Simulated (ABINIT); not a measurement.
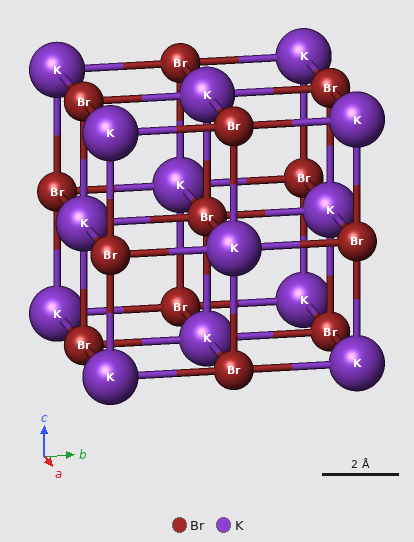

**Figure 1.** The input geometry (ball-and-stick view of the cell 4 times as large as that of the calculation, set on its symmetry axes, seen slightly off an axis). Near neighbours in the crystal (not all of them lie inside the picture): Br has 6 K at 3.35 Å; K has 6 Br at 3.35 Å.

Phonon calculation, with input and output: KBr (part 1 of 3)

System: KBr (Fm-3m, 2 atoms in the cell).
Method: Kohn-Sham DFT of a periodic cell, PBE, PseudoDojo NC SR PBE v0.4.1 standard, no spin polarisation (ABINIT 10.8.3).

The structure derives from an entry of the Crystallography Open Database.

Input file:
```
ndtset 3

pp_dirpath "./"
pseudos "Br.upf, K.upf"

acell 3*1.0 Angstrom
rprim
     0.0000000000     3.3517258900     3.3517258900
     3.3517258900     0.0000000000     3.3517258900
     3.3517258900     3.3517258900     0.0000000000
ntypat 2
znucl 35 19
natom 2
typat 1 2
chkprim 0
chksymtnons 0
tolsym 1.0e-6
xred
            1/2            1/2            1/2
            0.0            0.0            0.0

ecut 37.0
ecutsm 0.5

ngkpt 4 4 4
nshiftk 4
shiftk
     0.5000000000     0.5000000000     0.5000000000
     0.5000000000     0.0000000000     0.0000000000
     0.0000000000     0.5000000000     0.0000000000
     0.0000000000     0.0000000000     0.5000000000

ixc 11

nband 8
occopt 1

nstep 80
diemac 6.0

prteig 0
prtebands 0
prtwf 0
prtden 0
prtpot 0

kptopt1 1
tolvrs1 1.0e-15
prtwf1 1

iscf2 -3
rfelfd2 2
rfdir2 1 1 1
getwfk2 1
kptopt2 2
nqpt2 1
qpt2 0.0 0.0 0.0
tolwfr2 1.0e-18
prtwf2 1

rfelfd3 3
rfphon3 1
rfatpol3 1 2
rfdir3 1 1 1
getwfk3 1
getddk3 2
kptopt3 2
nqpt3 1
qpt3 0.0 0.0 0.0
tolvrs3 1.0e-8
```

File mrgddb.in:
```
merged_DDB
KBr
2
runo_DS1_DDB
runo_DS3_DDB
```

File anaddb.abi:
```
ddb_filepath "merged_DDB"
output_file "anaddb.abo"
outdata_prefix "ana"
asr 1
chneut 1
dipdip 1
dieflag 1
enunit 0
nfreq 1
frmin 0.0
frmax 0.0
eivec 1
nph1l 1
qph1l 0.0 0.0 0.0 1.0
nph2l 3
qph2l
  1.0 0.0 0.0 0.0
  0.0 1.0 0.0 0.0
  0.0 0.0 1.0 0.0
```

Run on 1 thread of Arm Neoverse V2, 24 GiB of memory available, shared host.

Launched with:
```bash
abinit run.abi > log 2>&1
mrgddb < mrgddb.in > mrgddb.log 2>&1
anaddb anaddb.abi > anaddb.log 2>&1
```

What the program printed:
```
.Version 10.8.3 of ABINIT
 DATASET    1 : space group Fm -3 m (#225); Bravais cF (face-center cubic)
================================================================================
 Values of the parameters that define the memory need for DATASET  1.
     intxc =       0    ionmov =       0      iscf =       7    lmnmax =       6
     lnmax =       6     mgfft =      50  mpssoang =       3    mqgrid =    3001
     natom =       2  nloc_mem =       1    nspden =       1   nspinor =       1
    nsppol =       1      nsym =      48    n1xccc =    2501    ntypat =       2
    occopt =       1   xclevel =       2
       mpw =        5471          nfft =      125000          nkpt =          10
================================================================================
================================================================================

 DATASET    2 : space group Fm -3 m (#225); Bravais cF (face-center cubic)
================================================================================
 Values of the parameters that define the memory need for DATASET  2 (RF).
     intxc =       0      iscf =      -3    lmnmax =       6     lnmax =       6
     mgfft =      50  mpssoang =       3    mqgrid =    3001     natom =       2
  nloc_mem =       1    nspden =       1   nspinor =       1    nsppol =       1
      nsym =      48    n1xccc =    2501    ntypat =       2    occopt =       1
   xclevel =       2
      nfft =      125000          nkpt =         128
================================================================================
================================================================================

 DATASET    3 : space group Fm -3 m (#225); Bravais cF (face-center cubic)
================================================================================
 Values of the parameters that define the memory need for DATASET  3 (RF).
     intxc =       0      iscf =       7    lmnmax =       6     lnmax =       6
     mgfft =      50  mpssoang =       3    mqgrid =    3001     natom =       2
  nloc_mem =       1    nspden =       1   nspinor =       1    nsppol =       1
      nsym =      48    n1xccc =    2501    ntypat =       2    occopt =       1
   xclevel =       2
      nfft =      125000          nkpt =         128
================================================================================
================================================================================

--------------------------------------------------------------------------------
------------- Echo of variables that govern the present computation ------------
--------------------------------------------------------------------------------
 -outvars: echo values of preprocessed input variables --------
            acell      1.8897261259E+00  1.8897261259E+00  1.8897261259E+00 Bohr
              amu      7.99040000E+01  3.90983000E+01
          chkprim           0
      chksymtnons           0
           diemac      6.00000000E+00
             ecut      3.70000000E+01 Hartree
           ecutsm      5.00000000E-01 Hartree
           getddk1          0
           getddk2          0
           getddk3          2
           getwfk1          0
           getwfk2          1
           getwfk3          1
             iscf1          7
             iscf2         -3
             iscf3          7
              ixc          11
           jdtset        1    2    3
                       outvar_i_n : Printing only first  50 k-points.
           kptopt1          1
           kptopt2          2
           kptopt3          2
         kptrlatt        4   -4    4     -4    4    4     -4   -4    4
          kptrlen      5.06707518E+01
            natom           2
            nband1          8
            nband2          8
            nband3          8
           ndtset           3
            ngfft          50      50      50
             nkpt1         10
             nkpt2        128
             nkpt3        128
             nqpt1          0
             nqpt2          1
             nqpt3          1
            nstep          80
             nsym          48
           ntypat           2
        optdriver1          0
        optdriver2          1
        optdriver3          1
           prtden           0
        prtebands           0
           prteig           0
            prtwf1          1
            prtwf2          1
            prtwf3          0
           rfelfd1          0
           rfelfd2          2
           rfelfd3          3
           rfphon1          0
           rfphon2          0
           rfphon3          1
            rprim      0.0000000000E+00  3.3517258900E+00  3.3517258900E+00
                       3.3517258900E+00  0.0000000000E+00  3.3517258900E+00
                       3.3517258900E+00  3.3517258900E+00  0.0000000000E+00
           shiftk      5.00000000E-01  5.00000000E-01  5.00000000E-01
          spgroup         225
           tolsym      1.00000000E-06
           tolvrs1     1.00000000E-15
           tolvrs2     0.00000000E+00
           tolvrs3     1.00000000E-08
           tolwfr1     0.00000000E+00
           tolwfr2     1.00000000E-18
           tolwfr3     0.00000000E+00
            typat      1  2
                       outvars : Printing only first  50 k-points.
           xangst      3.3517258900E+00  3.3517258900E+00  3.3517258900E+00
                       0.0000000000E+00  0.0000000000E+00  0.0000000000E+00
            xcart      6.3338439812E+00  6.3338439812E+00  6.3338439812E+00
                       0.0000000000E+00  0.0000000000E+00  0.0000000000E+00
             xred      5.0000000000E-01  5.0000000000E-01  5.0000000000E-01
                       0.0000000000E+00  0.0000000000E+00  0.0000000000E+00
            znucl       35.00000   19.00000

================================================================================

 chkinp: Checking input parameters for consistency, jdtset=   1.

 chkinp: Checking input parameters for consistency, jdtset=   2.

 chkinp: Checking input parameters for consistency, jdtset=   3.

================================================================================
== DATASET  1 ==================================================================

--- !DatasetInfo
iteration_state: {dtset: 1, }
dimensions: {natom: 2, nkpt: 10, mband: 8, nsppol: 1, nspinor: 1, nspden: 1, mpw: 5471, }
cutoff_energies: {ecut:  37.0, pawecutdg:  -1.0, }
electrons: {nelect:   1.60000000E+01, charge:   0.00000000E+00, occopt:   1.00000000E+00, tsmear:   1.00000000E-02, }
meta: {optdriver: 0, ionmov: 0, optcell: 0, iscf: 7, paral_kgb: 0, }
...

 Exchange-correlation functional for the present dataset will be:
  GGA: Perdew-Burke-Ernzerhof functional - ixc=11
  J.P.Perdew, K.Burke, M.Ernzerhof, PRL 77, 3865 (1996)

 Real(R)+Recip(G) space primitive vectors, cartesian coordinates (Bohr,Bohr^-1):
 R(1)=  0.0000000  6.3338440  6.3338440  G(1)= -0.0789410  0.0789410  0.0789410
 R(2)=  6.3338440  0.0000000  6.3338440  G(2)=  0.0789410 -0.0789410  0.0789410
 R(3)=  6.3338440  6.3338440  0.0000000  G(3)=  0.0789410  0.0789410 -0.0789410
 Unit cell volume ucvol=  5.0819698E+02 bohr^3
 Angles (23,13,12)=  6.00000000E+01  6.00000000E+01  6.00000000E+01 degrees

 getcut: wavevector=  0.0000  0.0000  0.0000  ngfft=  50  50  50
         ecut(hartree)=     37.000   => boxcut(ratio)=   2.03937

--- Pseudopotential description ------------------------------------------------
- pspini: atom type   1  psp file is ./Br.upf
  35.00000   7.00000  171031                  znucl, zion, pspdat
12 -101130 2 -1 1098                          pspcod,pspxc,lmax,lloc,mmax
     nproj     2     2     2

- pspini: atom type   2  psp file is ./K.upf
  19.00000   9.00000  171031                  znucl, zion, pspdat
12 -101130 2 -1 2222                          pspcod,pspxc,lmax,lloc,mmax
     nproj     2     2     2

   3.21163652E+02                                ecore*ucvol(ha*bohr**3)
--------------------------------------------------------------------------------

================================================================================

--- !BeginCycle
iteration_state: {dtset: 1, }
solver: {iscf: 7, nstep: 80, nline: 4, wfoptalg: 0, }
tolerances: {tolvrs: 1.00E-15, }
...

     iter   Etot(hartree)      deltaE(h)  residm     vres2
 ETOT  1  -45.900206071953    -4.590E+01 1.529E-02 1.421E+02
 ETOT  2  -45.917047639296    -1.684E-02 7.951E-06 1.524E+01
 ETOT  3  -45.918362380616    -1.315E-03 2.421E-05 7.797E-01
 ETOT  4  -45.918374932914    -1.255E-05 1.178E-06 4.730E-02
 ETOT  5  -45.918375619147    -6.862E-07 4.071E-08 5.456E-04
 ETOT  6  -45.918375635611    -1.646E-08 1.477E-09 1.575E-05
 ETOT  7  -45.918375637061    -1.450E-09 5.458E-11 1.363E-06
 ETOT  8  -45.918375637130    -6.835E-11 4.254E-12 3.620E-08
 ETOT  9  -45.918375637133    -3.062E-12 9.636E-14 1.491E-10
 ETOT 10  -45.918375637129     3.361E-12 3.200E-16 8.584E-12
 ETOT 11  -45.918375637132    -2.409E-12 2.677E-17 1.634E-13
 ETOT 12  -45.918375637130     1.641E-12 2.392E-19 7.435E-15
 ETOT 13  -45.918375637129     1.080E-12 1.804E-20 7.569E-16

 At SCF step   13       vres2   =  7.57E-16 < tolvrs=  1.00E-15 =>converged.

 Cartesian components of stress tensor (hartree/bohr^3)
  sigma(1 1)= -8.52698937E-08  sigma(3 2)=  0.00000000E+00
  sigma(2 2)= -8.52698937E-08  sigma(3 1)=  0.00000000E+00
  sigma(3 3)= -8.52698937E-08  sigma(2 1)=  0.00000000E+00

--- !ResultsGS
iteration_state: {dtset: 1, }
comment   : Summary of ground state results
lattice_vectors:
- [  0.0000000,   6.3338440,   6.3338440, ]
- [  6.3338440,   0.0000000,   6.3338440, ]
- [  6.3338440,   6.3338440,   0.0000000, ]
lattice_lengths: [   8.95741,    8.95741,    8.95741, ]
lattice_angles: [ 60.000,  60.000,  60.000, ] # degrees, (23, 13, 12)
lattice_volume:   5.0819698E+02
convergence: {deltae:  1.080E-12, res2:  7.569E-16, residm:  1.804E-20, diffor: null, }
etotal    :  -4.59183756E+01
entropy   :   0.00000000E+00
fermie    :  -1.15127355E-02
cartesian_stress_tensor: # hartree/bohr^3
- [ -8.52698937E-08,   0.00000000E+00,   0.00000000E+00, ]
- [  0.00000000E+00,  -8.52698937E-08,   0.00000000E+00, ]
- [  0.00000000E+00,   0.00000000E+00,  -8.52698937E-08, ]
pressure_GPa:   2.5087E-03
xred      :
- [  5.0000E-01,   5.0000E-01,   5.0000E-01, Br]
- [  0.0000E+00,   0.0000E+00,   0.0000E+00,  K]
cartesian_forces: # hartree/bohr
- [ -0.00000000E+00,  -0.00000000E+00,  -0.00000000E+00, ]
- [ -0.00000000E+00,  -0.00000000E+00,  -0.00000000E+00, ]
force_length_stats: {min:   0.00000000E+00, max:   0.00000000E+00, mean:   0.00000000E+00, }
...

 Integrated electronic density in atomic spheres:
 ------------------------------------------------
 Atom  Sphere_radius  Integrated_density
    1        2.00000          4.23503058
    2        2.00000          6.92913576
================================================================================

 ----iterations are completed or convergence reached----

 Mean square residual over all n,k,spin=   55.381E-22; max=  18.044E-21
 reduced coordinates (array xred) for    2 atoms
       0.500000000000      0.500000000000      0.500000000000
       0.000000000000      0.000000000000      0.000000000000
 rms dE/dt=  0.0000E+00; max dE/dt=  0.0000E+00; dE/dt below (all hartree)
    1       0.000000000000      0.000000000000      0.000000000000
    2       0.000000000000      0.000000000000      0.000000000000

 cartesian coordinates (angstrom) at end:
    1      3.35172589000000     3.35172589000000     3.35172589000000
    2      0.00000000000000     0.00000000000000     0.00000000000000

 cartesian forces (hartree/bohr) at end:
    1     -0.00000000000000    -0.00000000000000    -0.00000000000000
    2     -0.00000000000000    -0.00000000000000    -0.00000000000000
 frms,max,avg= 0.0000000E+00 0.0000000E+00   0.000E+00  0.000E+00  0.000E+00 h/b

 cartesian forces (eV/Angstrom) at end:
    1     -0.00000000000000    -0.00000000000000    -0.00000000000000
    2     -0.00000000000000    -0.00000000000000    -0.00000000000000
 frms,max,avg= 0.0000000E+00 0.0000000E+00   0.000E+00  0.000E+00  0.000E+00 e/A
 length scales=  1.889726125908  1.889726125908  1.889726125908 bohr
              =  1.000000000000  1.000000000000  1.000000000000 angstroms
 Fermi (or HOMO) energy (hartree) =  -0.01151   Average Vxc (hartree)=  -0.26832
 Eigenvalues (hartree) for nkpt=  10  k points:
 kpt#   1, nband=  8, wtk=  0.09375, kpt= -0.1250 -0.2500  0.0000 (reduced coord)
  -1.03432   -0.46209   -0.42735   -0.42728   -0.42351   -0.03008   -0.01510   -0.01437
 prteigrs : prtvol=0 or 1, do not print more k-points.

--- !EnergyTerms
iteration_state     : {dtset: 1, }
comment             : Components of total free energy in Hartree
kinetic             :  1.46902021074985E+01
hartree             :  9.89430386963875E+00
xc                  : -1.16196468755009E+01
Ewald energy        : -2.89452351250114E+01
psp_core            :  6.31966864110360E-01
local_psp           : -3.69598661552733E+01
non_local_psp       :  6.38989967740901E+00
total_energy        : -4.59183756371289E+01
total_energy_eV     : -1.24950265524996E+03
band_energy         : -5.70947555835889E+00
...

 Cartesian components of stress tensor (hartree/bohr^3)
  sigma(1 1)= -8.52698937E-08  sigma(3 2)=  0.00000000E+00
  sigma(2 2)= -8.52698937E-08  sigma(3 1)=  0.00000000E+00
  sigma(3 3)= -8.52698937E-08  sigma(2 1)=  0.00000000E+00

-Cartesian components of stress tensor (GPa)         [Pressure=  2.5087E-03 GPa]
- sigma(1 1)= -2.50872689E-03  sigma(3 2)=  0.00000000E+00
- sigma(2 2)= -2.50872689E-03  sigma(3 1)=  0.00000000E+00
- sigma(3 3)= -2.50872689E-03  sigma(2 1)=  0.00000000E+00

================================================================================
== DATASET  2 ==================================================================

--- !DatasetInfo
iteration_state: {dtset: 2, }
dimensions: {natom: 2, nkpt: 128, mband: 8, nsppol: 1, nspinor: 1, nspden: 1, mpw: 5471, }
cutoff_energies: {ecut:  37.0, pawecutdg:  -1.0, }
electrons: {nelect:   1.60000000E+01, charge:   0.00000000E+00, occopt:   1.00000000E+00, tsmear:   1.00000000E-02, }
meta: {optdriver: 1, rfelfd: 2, }
...

 mkfilename : getwfk/=0, take file _WFK from output of DATASET   1.

 Exchange-correlation functional for the present dataset will be:
  GGA: Perdew-Burke-Ernzerhof functional - ixc=11
  J.P.Perdew, K.Burke, M.Ernzerhof, PRL 77, 3865 (1996)

 Real(R)+Recip(G) space primitive vectors, cartesian coordinates (Bohr,Bohr^-1):
 R(1)=  0.0000000  6.3338440  6.3338440  G(1)= -0.0789410  0.0789410  0.0789410
 R(2)=  6.3338440  0.0000000  6.3338440  G(2)=  0.0789410 -0.0789410  0.0789410
 R(3)=  6.3338440  6.3338440  0.0000000  G(3)=  0.0789410  0.0789410 -0.0789410
 Unit cell volume ucvol=  5.0819698E+02 bohr^3
 Angles (23,13,12)=  6.00000000E+01  6.00000000E+01  6.00000000E+01 degrees
 setup1 : take into account q-point for computing boxcut.

 getcut: wavevector=  0.0000  0.0000  0.0000  ngfft=  50  50  50
         ecut(hartree)=     37.000   => boxcut(ratio)=   2.03937
--------------------------------------------------------------------------------

 ==>  initialize data related to q vector <==

 The list of irreducible perturbations for this q vector is:
    1)    idir= 1    ipert=   3
    2)    idir= 2    ipert=   3
    3)    idir= 3    ipert=   3

================================================================================

--------------------------------------------------------------------------------
 Perturbation wavevector (in red.coord.)   0.000000  0.000000  0.000000
 Perturbation : derivative vs k along direction   1
 The set of symmetries contains only one element for this perturbation.
 symkpt : not enough symmetry to change the number of k points.

--------------------------------------------------------------------------------

--------------------------------------------------------------------------------

 Initialisation of the first-order wave-functions :
  ireadwf=   0

--- !BeginCycle
iteration_state: {dtset: 2, }
solver: {iscf: -3, nstep: 80, nline: 4, wfoptalg: 0, }
tolerances: {tolwfr: 1.00E-18, }
...
```

The PBE phonon run behind this took 13 min of wall time on one thread of Arm Neoverse V2. The machine was shared, so the time is rough.
